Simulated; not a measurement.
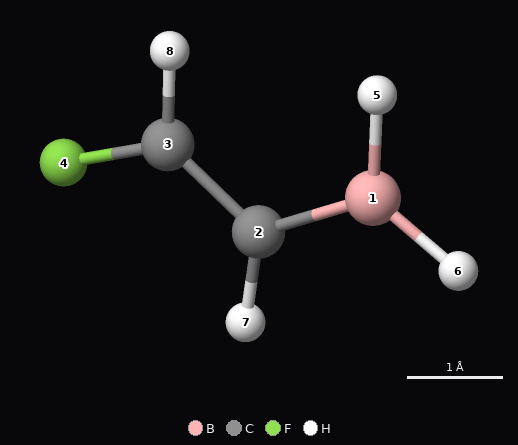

Figure 1. The structure as given in the input (ball-and-stick view, seen at an oblique angle; atoms are numbered from 1 in the order of the input). Bond lengths as drawn: B–C 1.52 Å, B–H 1.20 Å, C–C 1.33 Å, C–F 1.32 Å and C–H 1.09 Å.

# C2H4BF: single-point calculation

- system: C2H4BF
- method: RKS r2SCAN-D4/def2-TZVPP

The geometry comes from this level: PBE0-D4/def2-TZVP.

The input:
```yaml
crystal:
  periodic: [false, false, false]
  atoms:
    - {symbol: B, position_ang: [-0.541697, 1.161861, -0.209714]}
    - {symbol: C, position_ang: [0.331609, 0.103263, 0.446715]}
    - {symbol: C, position_ang: [0.303013, -1.126366, -0.068758]}
    - {symbol: F, position_ang: [1.016436, -2.133534, 0.411050]}
    - {symbol: H, position_ang: [-1.214432, 0.855196, -1.152739]}
    - {symbol: H, position_ang: [-0.572475, 2.286993, 0.191802]}
    - {symbol: H, position_ang: [0.975755, 0.278236, 1.303898]}
    - {symbol: H, position_ang: [-0.298207, -1.425649, -0.922255]}
basis:
  gaussian: {orbitals: def2-TZVPP}
hamiltonian: {xc: r2scan, dispersion: d4}
```

Command:
```bash
dft run in.yaml --threads 2 --pin off --events-out ev --progress --plain --max-ram 4352MiB
```

What the program printed:
```
Functional definition: r2SCAN
  name "r2SCAN"
  cite "Furness, Kaplan, Ning, Perdew & Sun, J. Phys. Chem. Lett. 11, 8208 (2020) doi:10.1021/acs.jpclett.0c02405"
  cite "Furness, Kaplan, Ning, Perdew & Sun, J. Phys. Chem. Lett. 11, 9248 (2020) doi:10.1021/acs.jpclett.0c03077"
  parent r2scan
  parameter k0 = 0.174
  parameter k1 = 0.065
  parameter a1 = 4.9479
  exchange = r2scan_x(k0 = k0, k1 = k1, a1 = a1)
  correlation = r2scan_c
921 factors; their error is unknown
mean field evaluation 1: about -5523.6077 eV, gradient 5.3e1 eV
mean field evaluation 2: about -5515.9964 eV, gradient 7.1e1 eV
mean field evaluation 4: about -5530.3552 eV, gradient 6.0e0 eV
mean field evaluation 8: about -5530.4270 eV, gradient 5.1e-1 eV
mean field evaluation 16: about -5530.4273 eV, gradient 6.3e-5 eV
mean field -5530.42730470 eV, -203.2394547895 hartree, gradient 6.3e-5 eV, S^2 0.000000; 0 other end points of the search recorded, 0 dependent functions left out
reference -5530.42731594 eV, -203.2394552027 hartree; 15, 15 occupied and 165, 165 virtual orbitals, 921 factors
Total energy: -5530.45340060 eV, -203.2404137961 hartree
```

Key numbers:

```tsv
quantity	value
outcome	converged
total energy	−5530.4534 eV
mean-field energy	−5530.4273 eV
dispersion energy	−0.0261 eV
SCF solution under orbital rotations	stable
hardware	2 threads of Arm Neoverse V1, 23 GiB of memory available, shared host
wall time	3.1 s (CPU time 5.6 s)
peak memory	0.18 GiB
```
